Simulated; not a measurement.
# Quasiparticle gap of CsSn2Br5 (I4/mcm), part 2 of 3

How far does one-shot GW move the LDA gap of CsSn2Br5 (I4/mcm)?

LDA, then G0W0 on it, plane waves, PAW. Known limits of the many-body steps: finite bands, screening cutoff and k mesh; no spin-orbit coupling in G0W0; screening cutoff under 40 eV in some runs.

So far. Step 2 (Bands along the symmetry lines): Over mesh and path the gap is 2.242 eV, from k = (0.500, 0.500, -0.223) to k = (0.500, 0.500, -0.500). The least direct gap found is 2.471 eV, at k = (0.500, 0.500, -0.465). On the 4×4×4 mesh alone the same run gives 2.245 eV, so that mesh misses an edge of LDA: 2.245 − 2.242 = +0.003 eV.

**3. The quasiparticle correction**

G0W0 replaces the xc potential by a self-energy built once from the orbitals of the start. Levels are corrected in the window of bands that the input names, at points of the mesh.

This step: G0W0 on LDA, plane waves, PAW.

File input.yaml:

```yaml
crystal:
  lattice:
    - [-4.2415, 4.2415, 7.64]
    - [4.2415, -4.2415, 7.64]
    - [4.2415, 4.2415, -7.64]
  atoms:
    - { symbol: Cs, position: [0.75, 0.75, 0.0] }
    - { symbol: Cs, position: [0.25, 0.25, 0.0] }
    - { symbol: Sn, position: [0.8191, 0.3191, 0.1382] }
    - { symbol: Sn, position: [0.3191, 0.1809, 0.5] }
    - { symbol: Sn, position: [0.1809, 0.6809, 0.8618] }
    - { symbol: Sn, position: [0.6809, 0.8191, 0.5] }
    - { symbol: Br, position: [0.5, 0.5, 0.0] }
    - { symbol: Br, position: [0.0, 0.0, 0.0] }
    - { symbol: Br, position: [0.7886, 0.2886, 0.8204] }
    - { symbol: Br, position: [0.2886, 0.4682, 0.5] }
    - { symbol: Br, position: [0.4682, 0.9682, 0.1796] }
    - { symbol: Br, position: [0.9682, 0.7886, 0.5] }
    - { symbol: Br, position: [0.7114, 0.5318, 0.5] }
    - { symbol: Br, position: [0.2114, 0.7114, 0.1796] }
    - { symbol: Br, position: [0.0318, 0.2114, 0.5] }
    - { symbol: Br, position: [0.5318, 0.0318, 0.8204] }
kpoints:
  mp_grid: { grid: [2, 2, 2] }
hamiltonian:
  xc: lda
scf:
  occupations: { method: fixed }
gw:
  n_empty_bands: 1065
  ecut_chi: 90.0
  qp_bands: [v4, c4]
  qp_kpoints: band_edges
  screening: { model: contour_deformation }
```

The run is started by

```bash
> dft run input.yaml --threads 3 --pin off --max-ram 92160MiB --backend cuda --events-out ev --progress --plain --runs-dir out --devices 1 --max-vram 13GiB  # rebuilt from the run's record
```

Numbers of over 12 decimals in the logs are rounded to 6 here.

Output:

```text
GPUs: using 1 of 1 available (devices: 1).
[...]
concurrent solve slots: 2 of 3 are kept, ahead of what memory takes: no pass of the eigensolver takes more rounds on 2
[...]
GPU FFT provider: cuFFT
GPU libraries: cuBLAS 13.8.2, cuFFT 12.4.0, cuSOLVER 12.3.4
Crystal: 16 atoms, lattice volume = 549.784 Å³
Basis set: ecut = 420 eV, 10805 PW (Γ)
Bands: 88, of which v1, the nominal top of the filled ones, is band 72 counted from 1 (71 counted from 0)
Symmetry: 16 space group operations
[...]
k-points: 4 of 8
[...]
GPU buffer pool allocated for 373248 grid points (all kernels)
[...]
SCF iter   1: F=—  HF=-61482.890337 eV  |F-HF|=—  |Δ(HF+E_count)|=         —  Δρ=4.29e-3  dr2=6.44e-2  ethr=1.77e-3  ⟨swp⟩=5.8  Hψ=1226  notcnv=0  defer=54
[...]
SCF iter   7: F=-61482.872732 eV  HF=-61482.872732 eV  |F-HF|=2.98e-8  |Δ(HF+E_count)|=   1.69e-8  Δρ=2.27e-6  dr2=4.58e-8  ethr=6.94e-11  ⟨swp⟩=18.0  Hψ=2068  notcnv=0
SCF 1 converged in 7 iterations: F = -61482.872732 eV  dr2 = 4.58e-8
[...]
NSCF: frozen V_eff on 4 k-points
the band table was solved once the SCF had ended and its energy, with any forces and stress, was formed, with the checks that follow a solve (1477 applications of the Hamiltonian). They found nothing against the state; the energy, forces and stress were not computed again (output.eigenvalues in the input reference)
[...]
G₀W₀ screening: q 1/4
[... further progress lines ...]
[...]
SCF converged after 7 iterations
Free energy (F): -61482.872732 eV
[...]
Internal energy: -61482.872732 eV  (E = F + TS)
E sigma→0 (E₀):  -61482.872732 eV
Fermi energy:    3.229121 eV
[...]
--- Band table (eV) ---
  k-point 0: bands = [... 68 lower, 2.6340, 2.7201, 3.0024, 3.0024, 5.5336, 6.1715, 6.6748, 6.8147, ... 12 higher]
  k-point 1: bands = [... 68 lower, 2.9170, 2.9657, 3.0597, 3.2068, 5.8607, 5.8607, 6.7963, 6.8721, ... 12 higher]
  k-point 2: bands = [... 68 lower, 2.6449, 2.6449, 3.2291, 3.2291, 6.6124, 6.6124, 6.7500, 6.7500, ... 12 higher]
  k-point 3: bands = [... 68 lower, 2.7661, 2.9199, 3.0500, 3.0500, 5.5205, 5.9568, 6.2021, 6.8454, ... 12 higher]
--- G₀W₀: contour deformation, 6 samples at zero and on the imaginary axis and 1 off it, 8 q-points, 1065 empty bands' worth ---
  eigenvalues of the whole cell's RPA ε∞ on this k-mesh (on a slab, of 1 + 4πα/V) = 3.6276, 5.1414, 5.1414; static W/v taken at q = 0 is 0.216300
  bands read: the sum over 1137 bands ends inside a degenerate multiplet in 2 slots, whose members it reads at an even weight; the widest, k=2: bands 1137 to 1138 (counted from 1) at 1/2 each
  gw.qp_kpoints: band_edges: 4 of 4 stored k-points solved, in 1 pass; an edge of the gap read off the rows below is read off those points alone
    ik  band        ε_KS         Σx   Σc(E_QP)       V_xc       Z   E_QP_lin       E_QP  E_QP is
     0    69      2.6340   -19.5188     2.7391   -16.0237  0.7466     1.8647     1.8781  root
     0    70      2.7201   -17.8190     1.8291   -15.3961  0.7542     2.1188     2.1264  root
     0    71      3.0024   -17.8918     1.5568   -15.7891  0.7623     2.4511     2.4565  root
     0    72      3.0024   -17.8918     1.5568   -15.7891  0.7623     2.4511     2.4565  root
     0    73      5.5336    -7.4682    -3.5830   -11.7923  0.7887     6.2833     6.2748  root
     0    74      6.1715    -9.4290    -3.4237   -13.6192  0.7816     6.9474     6.9380  root
     0    75      6.6748    -7.8212    -3.6112   -12.2172  0.7880     7.4701     7.4596  root
     0    76      6.8147    -7.9826    -3.5782   -12.3448  0.7870     7.6090     7.5987  root
     1    69      2.9170   -18.3105     1.8395   -15.8743  0.7572     2.3133     2.3204  root
     1    70      2.9657   -18.2302     1.7524   -15.9027  0.7584     2.3842     2.3906  root
     1    71      3.0597   -17.9807     1.5611   -15.8943  0.7620     2.5294     2.5344  root
     1    72      3.2068   -18.3138     1.5647   -16.2334  0.7621     2.6865     2.6911  root
     1    73      5.8607    -8.7547    -3.4302   -12.9380  0.7856     6.6224     6.6138  root
     1    74      5.8607    -8.7547    -3.4302   -12.9380  0.7856     6.6224     6.6138  root
     1    75      6.7963    -7.8176    -3.5439   -12.1375  0.7925     7.5822     7.5723  root
     1    76      6.8721    -7.7727    -3.5848   -12.1525  0.7881     7.6780     7.6671  root
     2    69      2.6449   -18.0958     1.9039   -15.5816  0.7547     2.0266     2.0346  root
     2    70      2.6449   -18.0958     1.9039   -15.5816  0.7547     2.0266     2.0346  root
     2    71      3.2291   -18.5228     1.7117   -16.2572  0.7606     2.6697     2.6752  root
     2    72      3.2291   -18.5228     1.7117   -16.2572  0.7606     2.6697     2.6752  root
     2    73      6.6124    -8.4956    -3.6284   -12.8982  0.7803     7.3976     7.3865  root
     2    74      6.6124    -8.4956    -3.6284   -12.8982  0.7803     7.3976     7.3865  root
     2    75      6.7500    -8.3744    -3.6571   -12.8238  0.7819     7.5541     7.5423  root
     2    76      6.7500    -8.3744    -3.6571   -12.8238  0.7819     7.5541     7.5423  root
     3    69      2.7661   -19.8213     2.7318   -16.3372  0.7474     2.0009     2.0139  root
     3    70      2.9199   -18.4723     1.8194   -16.0666  0.7585     2.3269     2.3336  root
     3    71      3.0500   -17.9370     1.5566   -15.8369  0.7622     2.5011     2.5065  root
     3    72      3.0500   -17.9370     1.5566   -15.8369  0.7622     2.5011     2.5065  root
     3    73      5.5205    -7.4248    -3.5777   -11.7419  0.7891     6.2683     6.2599  root
     3    74      5.9568    -8.6249    -3.4586   -12.8437  0.7865     6.7260     6.7171  root
     3    75      6.2021    -7.1386    -3.5191   -11.4114  0.7969     6.9646     6.9557  root
     3    76      6.8454    -8.7846    -3.4129   -12.9785  0.7882     7.6364     7.6264  root
```

Run time: 31 s. Hardware: 1 × NVIDIA H100 80GB HBM3 (shared by 6 runs) with 3 threads of AMD EPYC 7R13 (Zen 3), shared host; peak memory 3.2 GiB; 44 s of CPU time.

This step gave:

| Property | Result |
| --- | --- |
| bands summed | 1137 |
| RPA ε∞ on this mesh (eigenvalues) | 3.628, 5.141, 5.141 |
| plane waves in the screening matrix | 1071 |
| q-points in the mesh | 8 |
| G0W0 gap over the corrected points | 3.569 eV |
| k of the valence top | 0, 0, -0.5 |
| k of the conduction bottom | -0.5, -0.5, -0.5 |
| starting gap on the mesh | 2.291 eV |
| Z at the valence top | 0.7621 |
| Z at the conduction bottom | 0.7891 |
| least direct G0W0 gap over the corrected points | 3.753 eV |

Over all 4 irreducible mesh points the G0W0 gap is 3.569 eV, from k = (0.000, 0.000, -0.500) to k = (-0.500, -0.500, -0.500). The LDA gap of this run on the mesh is 2.291 eV. Other states bound it: the two that bound the G0W0 gap lie 2.314 eV apart in LDA, so state for state the correction is 3.569 − 2.314 = +1.255 eV, while gap against gap it is 3.569 − 2.291 = +1.278 eV. The start of this run differs from the step before in mesh (4×4×4 and 2×2×2).

Labels follow the order of the start: v1 is the top filled band, c1 the lowest empty one; levels that stay degenerate share a row, the window can cut a multiplet, doubted levels are not marked in this list, bands outside the window were not corrected, and the list may be a part of the corrected levels. The levels before and after the correction (eV, zero at the valence-band top of each column):

|  | conduction bottom | valence top |
| --- | --- | --- |
| Kohn-Sham | 2.29 | 0.00 |
| G0W0 | 3.57 | 0.00 |

|  | level | occupation | energy (eV) |
| --- | --- | --- | --- |
| Kohn-Sham | (0 0 -0.5) v3 | 2 | -0.263 |
| Kohn-Sham | (0 0 -0.5) v2 | 2 | -0.169 |
| Kohn-Sham | (0 0 -0.5) v1 | 2 | -0.022 |
| Kohn-Sham | (0 0 -0.5) c1-c2 | 0 | 2.632 |
| Kohn-Sham | (0 0 -0.5) c3 | 0 | 3.567 |
| Kohn-Sham | (-0.5 -0.5 -0.5) v3 | 2 | -0.309 |
| Kohn-Sham | (-0.5 -0.5 -0.5) v2-v1 | 2 | -0.179 |
| Kohn-Sham | (-0.5 -0.5 -0.5) c1 | 0 | 2.291 |
| Kohn-Sham | (-0.5 -0.5 -0.5) c2 | 0 | 2.728 |
| Kohn-Sham | (-0.5 -0.5 -0.5) c3 | 0 | 2.973 |
| G0W0 | (0 0 -0.5) v3 | 2 | -0.301 |
| G0W0 | (0 0 -0.5) v2 | 2 | -0.157 |
| G0W0 | (0 0 -0.5) v1 | 2 | 0.000 |
| G0W0 | (0 0 -0.5) c1-c2 | 0 | 3.923 |
| G0W0 | (0 0 -0.5) c3 | 0 | 4.881 |
| G0W0 | (-0.5 -0.5 -0.5) v3 | 2 | -0.358 |
| G0W0 | (-0.5 -0.5 -0.5) v2-v1 | 2 | -0.185 |
| G0W0 | (-0.5 -0.5 -0.5) c1 | 0 | 3.569 |
| G0W0 | (-0.5 -0.5 -0.5) c2 | 0 | 4.026 |
| G0W0 | (-0.5 -0.5 -0.5) c3 | 0 | 4.265 |

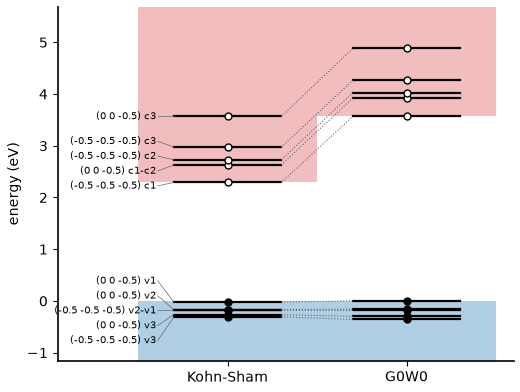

Levels before and after the correction. Shaded: valence and conduction bands. Filled marks are occupied levels, open marks empty ones.

The parts of the quasiparticle energy for the two states that bound the G0W0 gap, in eV on the run's own scale (QP = start + Σx + Σc − Vxc, with Σc at the quasiparticle energy):

| edge | k | band | start | Σx | Σc | Vxc | Z | QP |
| --- | --- | --- | --- | --- | --- | --- | --- | --- |
| valence top | (0.000, 0.000, -0.500) | 72 | 3.207 | −18.314 | 1.565 | −16.233 | 0.762 | 2.691 |
| conduction bottom | (-0.500, -0.500, -0.500) | 73 | 5.521 | −7.425 | −3.578 | −11.742 | 0.789 | 6.260 |

(Part 2 of 3 ends here.)

[Paths, hosts, dates, memory and timing lines, banners, echoed tables and standing remarks are left out of the program output.]

[Logs are printed without paths, hosts, clocks, repeated set-up lines and the standing remarks that a program may print on its own settings, such as how far it seeks lower states.]

[Runs of the session that timed out or met a known fault of the program may be left out.]

[Cells called generated may have been cut or substituted from an entry of the Crystallography Open Database or the Materials Project.]

[Hosts, paths, dates, database ids (printed as entryN), source tags and the programs' standing remarks are cut or masked in the printed files.]

[Where an RPA ε∞ is given, it is that of the G0W0 mesh and is not shown converged in it. Names of k-points follow the symmetry that the program found, which can be lower than the space group named. Band edges on a path are those of the sampled points; other points can move an edge, and change direct to indirect where valleys lie close.]

[Hybrid gaps are those of their k-mesh and are not shown converged in it.]
